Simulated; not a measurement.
# C3H7B: inputs that go wrong

Aim: try 3 inputs for C3H7B as typed, read how each ends, and find what has to change.

The runs use an electronic-structure code, Gaussian basis; the settings change from run to run.

**1. The molecule**

The geometry comes from an earlier relaxation with PBE0-D4 in a triple-zeta def2 set; it is a stationary point, not always the lowest conformer.

SMILES `B/C=C/C`, 11 atoms, charge 0, spin multiplicity 1.

Atoms are counted from 1 here; the program's logs count them from 0.

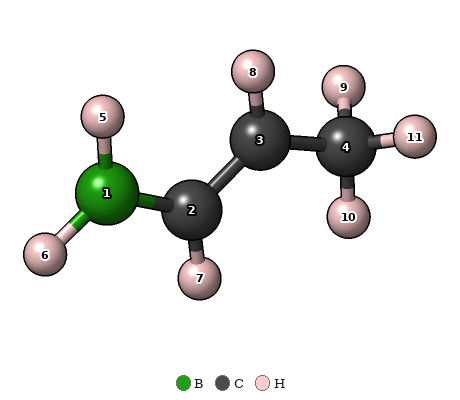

The structure; boron green, carbon dark grey, hydrogen pink; atoms are numbered from 1 in the order of the file.

**2. Try 1**

Contents of in.yaml:

```yaml
crystal:
  periodic: [false, false, false]
  atoms:
    - {symbol: B, position_ang: [-1.263797, 4.418317, 0.906410]}
    - {symbol: C, position_ang: [0.051618, 1.356758, 1.301677]}
    - {symbol: C, position_ang: [-0.115310, -0.650030, -0.865095]}
    - {symbol: C, position_ang: [1.061298, -3.691948, -0.774998]}
    - {symbol: H, position_ang: [-2.451229, 5.010973, -1.375048]}
    - {symbol: H, position_ang: [-1.147711, 6.245260, 2.801292]}
    - {symbol: H, position_ang: [1.156184, 0.698363, 3.326184]}
    - {symbol: H, position_ang: [-1.216420, -0.008919, -2.896554]}
    - {symbol: H, position_ang: [-0.706635, -5.289199, -1.135105]}
    - {symbol: H, position_ang: [2.132449, -4.179379, 1.316007]}
    - {symbol: H, position_ang: [2.643651, -4.035814, -2.559453]}
basis:
  gaussian: {orbitals: "6-31G*"}
total_charge: 1
magnetization: {spin_polarized: true, initial_magnetization: 1}
hamiltonian: {xc: {name: PBE0-DH}, pseudopotentials: {relativity: scalar}}
output: {forces: true}
```

Launch:

```sh
> dft run in.yaml --threads 2 --pin off --events-out ev --progress --plain --max-ram 4352MiB
```

Log, shortened:

```text
Functional definition: PBE0-DH
  name "PBE0-DH"
  cite "Brémond & Adamo, J. Chem. Phys. 135, 024106 (2011) doi:10.1063/1.3604569"
  cite "Perdew, Burke & Ernzerhof, Phys. Rev. Lett. 77, 3865 (1996) doi:10.1103/PhysRevLett.77.3865"
[...]
806 factors; integrals over basis functions are off by at most 5.0e-4 eV
[...]
mean field -3844.24925185 eV, -141.2735542797 hartree, gradient 3.1e-6 eV, S^2 6.262191; 12 other end points of the search recorded, 0 dependent functions left out
4 core orbitals not correlated: weight in the atoms' cores, before any rotation towards them, 1.000 or more for the frozen orbitals, at most 0.000 for the correlated occupied ones
reference -3844.24929231 eV, -141.2735557665 hartree; 11, 10 occupied and 59, 60 virtual orbitals, 806 factors
second order -7.61433101 eV of doubles, -0.00000000 eV of singles
[...]
Total energy: -3845.20108368 eV, -141.3085334544 hartree
Relativity: scalar
Atom 0 at    -1.263797     4.418317     0.906410 Å, force     0.116483    -0.251862     0.058382 eV/Å
Atom 1 at     0.051618     1.356758     1.301677 Å, force    -0.052231     0.049937    -0.070023 eV/Å
Atom 2 at    -0.115310    -0.650030    -0.865095 Å, force    -0.153109     0.452357    -0.020314 eV/Å
Atom 3 at     1.061298    -3.691948    -0.774998 Å, force     0.286467    -0.248306     0.025748 eV/Å
Atom 4 at    -2.451229     5.010973    -1.375048 Å, force     0.129518    -0.085364     0.230695 eV/Å
Atom 5 at    -1.147711     6.245260     2.801292 Å, force    -0.015184    -0.237461    -0.246526 eV/Å
Atom 6 at     1.156184     0.698363     3.326184 Å, force    -0.203263     0.089505    -0.398274 eV/Å
Atom 7 at    -1.216420    -0.008919    -2.896554 Å, force     0.234024    -0.149641     0.448268 eV/Å
Atom 8 at    -0.706635    -5.289199    -1.135105 Å, force     0.264235     0.223071     0.054385 eV/Å
Atom 9 at     2.132449    -4.179379     1.316007 Å, force    -0.251908     0.093934    -0.475042 eV/Å
Atom 10 at     2.643651    -4.035814    -2.559453 Å, force    -0.355032     0.063829     0.392702 eV/Å
Dipole moment:    -1.080993     3.377798     0.657460 e Å
```

Run time: 25 s. Hardware: 2 threads of Arm Neoverse V2, shared host.

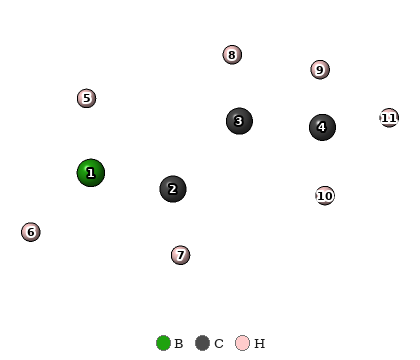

The geometry of this input.

What is wrong: The run converged, but a converged run isn't a right one. The geometry is stretched to more than twice its size. The shortest distance is 2.40 Å (C3–H8), against 1.09 Å in the relaxed molecule. It also asks for charge 1 and multiplicity 2, another species or state than the molecule above. Its energy is no property of the relaxed molecule. Cure: use the relaxed coordinates, and set charge and spin to those of the species named.

**3. Try 2**

Contents of in.yaml:

```yaml
crystal:
  periodic: [false, false, false]
  atoms:
    - {symbol: B, position_ang: [-1.310503, 4.378558, 0.938243]}
    - {symbol: C, position_ang: [0.182768, 1.309175, 1.379231]}
    - {symbol: C, position_ang: [-0.032019, -0.615776, -0.943222]}
    - {symbol: C, position_ang: [1.080893, -3.689725, -0.726508]}
    - {symbol: H, position_ang: [-2.382621, 5.034329, -1.434644]}
    - {symbol: H, position_ang: [-0.986950, 6.267817, 2.816386]}
    - {symbol: H, position_ang: [1.099955, 0.749047, 3.296741]}
    - {symbol: H, position_ang: [-1.246516, -0.128314, -3.001899]}
    - {symbol: H, position_ang: [-0.659351, -5.217523, -1.202358]}
    - {symbol: H, position_ang: [2.110123, -4.152153, 1.383822]}
    - {symbol: H, position_ang: [2.689855, -4.041956, -2.636349]}
basis:
  gaussian: {orbitals: def2-SVP}
total_charge: 1
magnetization: {spin_polarized: true, initial_magnetization: 1}
hamiltonian: {xc: {name: HF}}
correlation: {method: ccsd}
```

The command is unchanged.

Log:

```text
Functional definition: HF
  name "HF"
  cite "Fock, Z. Phys. 61, 126 (1930) doi:10.1007/BF01340294"
  parent pbe
  exchange = exact_x
  correlation = 0
939 factors; integrals over basis functions are off by at most 5.5e-4 eV
mean field evaluation 1: about -3800.6057 eV, gradient 1.9e1 eV
mean field evaluation 2: about -3800.6073 eV, gradient 1.9e1 eV
mean field evaluation 4: about -3805.4234 eV, gradient 1.3e1 eV
mean field evaluation 8: about -3811.3790 eV, gradient 6.0e0 eV
mean field evaluation 16: about -3824.7772 eV, gradient 1.0e0 eV
mean field evaluation 32: about -3825.0472 eV, gradient 9.8e-2 eV
mean field evaluation 64: about -3822.8139 eV, gradient 1.2e0 eV
mean field evaluation 96: about -3824.7254 eV, gradient 1.0e1 eV
mean field evaluation 128: about -3824.3422 eV, gradient 6.3e-1 eV
mean field evaluation 160: about -3827.1100 eV, gradient 4.8e-1 eV
mean field evaluation 192: about -3826.7602 eV, gradient 5.6e-1 eV
mean field evaluation 224: about -3827.2005 eV, gradient 3.0e-5 eV
mean field evaluation 256: about -3827.1926 eV, gradient 1.7e0 eV
mean field evaluation 288: about -3811.9536 eV, gradient 9.2e0 eV
mean field evaluation 320: about -3827.1048 eV, gradient 4.0e0 eV
mean field evaluation 352: about -3826.6414 eV, gradient 5.0e-1 eV
mean field evaluation 384: about -3827.1696 eV, gradient 1.8e-1 eV
mean field evaluation 416: about -3827.0909 eV, gradient 6.0e0 eV
mean field evaluation 448: about -3827.2608 eV, gradient 5.2e-3 eV
mean field evaluation 480: about -3827.2188 eV, gradient 9.1e-2 eV
mean field evaluation 512: about -3827.1480 eV, gradient 4.3e-1 eV
mean field evaluation 544: about -3826.9949 eV, gradient 3.0e-1 eV
mean field evaluation 576: about -3826.9934 eV, gradient 1.5e-1 eV
mean field evaluation 608: about -3827.0081 eV, gradient 1.3e-2 eV
mean field evaluation 640: about -3826.8642 eV, gradient 1.5e0 eV
mean field evaluation 672: about -3826.9051 eV, gradient 6.7e-1 eV
mean field evaluation 704: about -3826.8909 eV, gradient 4.8e-1 eV
mean field evaluation 736: about -3826.9455 eV, gradient 1.5e-1 eV
mean field evaluation 768: about -3826.9806 eV, gradient 5.0e-1 eV
mean field evaluation 800: about -3826.9824 eV, gradient 5.3e-2 eV
mean field evaluation 832: about -3826.8877 eV, gradient 1.5e0 eV
mean field evaluation 864: about -3826.8807 eV, gradient 4.5e-1 eV
mean field evaluation 896: about -3826.7362 eV, gradient 1.4e-1 eV
mean field evaluation 928: about -3826.7687 eV, gradient 1.2e-1 eV
mean field evaluation 960: about -3827.1718 eV, gradient 1.4e0 eV
mean field evaluation 992: about -3826.6269 eV, gradient 3.6e-1 eV
mean field evaluation 1024: about -3826.6628 eV, gradient 3.5e-1 eV
mean field evaluation 1056: about -3826.7057 eV, gradient 1.7e-1 eV
mean field evaluation 1088: about -3826.6011 eV, gradient 1.1e-1 eV
mean field evaluation 1120: about -3827.1627 eV, gradient 2.3e-1 eV
mean field evaluation 1152: about -3827.1768 eV, gradient 1.4e-1 eV
mean field evaluation 1184: about -3826.5597 eV, gradient 4.4e-1 eV
mean field evaluation 1216: about -3826.5797 eV, gradient 1.2e-1 eV
mean field evaluation 1248: about -3826.5956 eV, gradient 3.0e-4 eV
mean field evaluation 1280: about -3826.5304 eV, gradient 1.6e-1 eV
mean field evaluation 1312: about -3826.5955 eV, gradient 5.1e-2 eV
mean field -3827.26146851 eV, -140.6492647566 hartree, gradient 3.6e-6 eV, S^2 6.570803; 33 other end points of the search recorded, 0 dependent functions left out
determinant -3827.26146851 eV, -140.6492647566 hartree, with singles and doubles -3835.03113838 eV, -140.9347948579 hartree
determinant -3827.26085610 eV, -140.6492422513 hartree, with singles and doubles -3835.02150150 eV, -140.9344407090 hartree
determinant -3827.25644718 eV, -140.6490802264 hartree, with singles and doubles -3835.06263921 eV, -140.9359524922 hartree
determinant -3827.24835070 eV, -140.6487826859 hartree, with singles and doubles -3835.02483617 eV, -140.9345632561 hartree
determinant -3827.21881858 eV, -140.6476974008 hartree, with singles and doubles -3834.93150361 eV, -140.9311333476 hartree
determinant -3827.21588208 eV, -140.6475894864 hartree, with singles and doubles -3834.89578458 eV, -140.9298206977 hartree
determinant -3827.20304663 eV, -140.6471177921 hartree, with singles and doubles -3834.81498351 eV, -140.9268513130 hartree
determinant -3827.20047162 eV, -140.6470231623 hartree, with singles and doubles -3834.81192005 eV, -140.9267387330 hartree
determinant -3827.18881018 eV, -140.6465946125 hartree, with singles and doubles -3834.87115779 eV, -140.9289156799 hartree
determinant -3827.18072278 eV, -140.6462974061 hartree, with singles and doubles -3834.93398432 eV, -140.9312245121 hartree
determinant -3827.13504395 eV, -140.6446187400 hartree, with singles and doubles -3834.79080679 eV, -140.9259628349 hartree
determinant -3827.00814920 eV, -140.6399554440 hartree, with singles and doubles -3834.80747705 eV, -140.9265754559 hartree
determinant -3827.00426391 eV, -140.6398126619 hartree, with singles and doubles -3834.64843658 eV, -140.9207308263 hartree
determinant -3826.98426754 eV, -140.6390778090 hartree, with singles and doubles -3834.76203830 eV, -140.9249056123 hartree
determinant -3826.91140095 eV, -140.6364000113 hartree, with singles and doubles -3834.67238309 eV, -140.9216108444 hartree
determinant -3826.70705701 eV, -140.6288905099 hartree, with singles and doubles -3834.35692548 eV, -140.9100179910 hartree
determinant -3826.60413703 eV, -140.6251082705 hartree, with singles and doubles -3834.52655844 eV, -140.9162518871 hartree
determinant -3826.60312137 eV, -140.6250709454 hartree, with singles and doubles -3834.31483794 eV, -140.9084713025 hartree
determinant -3826.59561820 eV, -140.6247952092 hartree, with singles and doubles -3834.54832746 eV, -140.9170518841 hartree
determinant -3825.04729070 eV, -140.5678952230 hartree, with singles and doubles -3833.12985345 eV, -140.8649239256 hartree
determinant -3824.87519924 eV, -140.5615709786 hartree, with singles and doubles -3832.80668694 eV, -140.8530477755 hartree
```

It took 1.8 min on 2 threads of Arm Neoverse V2, shared host.

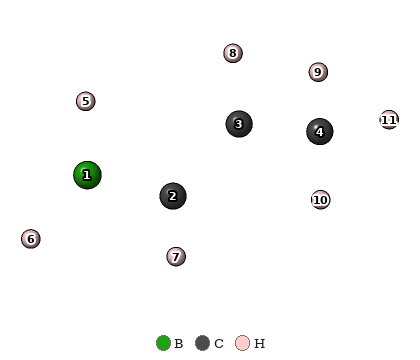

The geometry of this input.

Diagnosis: Time ran out. The geometry is stretched to more than twice its size. The shortest distance is 2.20 Å (C2–H7), against 1.09 Å in the relaxed molecule. It also asks for charge 1 and multiplicity 2, another species or state than the molecule above. Its coordinates are also moved off the relaxed structure. Cure: use the relaxed coordinates, and set charge and spin to those of the species named.

**4. Try 3**

Contents of in.yaml:

```yaml
crystal:
  periodic: [false, false, false]
  atoms:
    - {symbol: B, position_ang: [-0.574453, 2.008326, 0.412005]}
    - {symbol: C, position_ang: [0.023463, 0.616708, 0.591671]}
    - {symbol: C, position_ang: [-0.052413, -0.295468, -0.393225]}
    - {symbol: C, position_ang: [0.482408, -1.678158, -0.352272]}
    - {symbol: H, position_ang: [-1.114195, 2.277715, -0.625022]}
    - {symbol: H, position_ang: [-0.521687, 2.838755, 1.273315]}
    - {symbol: D, position_ang: [0.525538, 0.317438, 1.511902]}
    - {symbol: H, position_ang: [-0.552918, -0.004054, -1.316615]}
    - {symbol: H, position_ang: [-0.321198, -2.404182, -0.515957]}
    - {symbol: H, position_ang: [0.969295, -1.899718, 0.598185]}
    - {symbol: H, position_ang: [1.201660, -1.834461, -1.163388]}
basis:
  gaussian: {orbitals: "6-31G*"}
hamiltonian: {xc: {name: wB97X-V}}
accuracy: high
output: {forces: true}
```

Same command.

Log:

```text
Error: YAML parse error: error: line 10 column 16: `D` is not an element symbol (H … Og, case-exact)
  --> <input>:10:16
   |
 8 |     - {symbol: H, position_ang: [-1.114195, 2.277715, -0.625022]}
 9 |     - {symbol: H, position_ang: [-0.521687, 2.838755, 1.273315]}
10 |     - {symbol: D, position_ang: [0.525538, 0.317438, 1.511902]}
   |                ^ `D` is not an element symbol (H … Og, case-exact)
11 |     - {symbol: H, position_ang: [-0.552918, -0.004054, -1.316615]}
12 |     - {symbol: H, position_ang: [-0.321198, -2.404182, -0.515957]}
   |
```

Wall time 0.05 s (2 threads of Arm Neoverse V2, shared host).

**Diagnosis.** Refused before any calculation. An element symbol is wrong. Fix: correct the symbol.

**5. How the tries ended**

| try | level | ended | cause | time |
| --- | --- | --- | --- | --- |
| 1 | PBE0-DH/6-31G* | converged | the geometry is stretched to more than twice its size | 25 s |
| 2 | CCSD/def2-SVP | timeout | the geometry is stretched to more than twice its size | 1.8 min |
| 3 | wB97X-V/6-31G* | refused | an element symbol is wrong | 0.05 s |

In words: 1 converged, 1 timeout, 1 refused. A refusal costs next to no computing time. The dangerous case is the input that converges on a wrong geometry, charge, spin, basis or grid: often only a look at the input shows it.
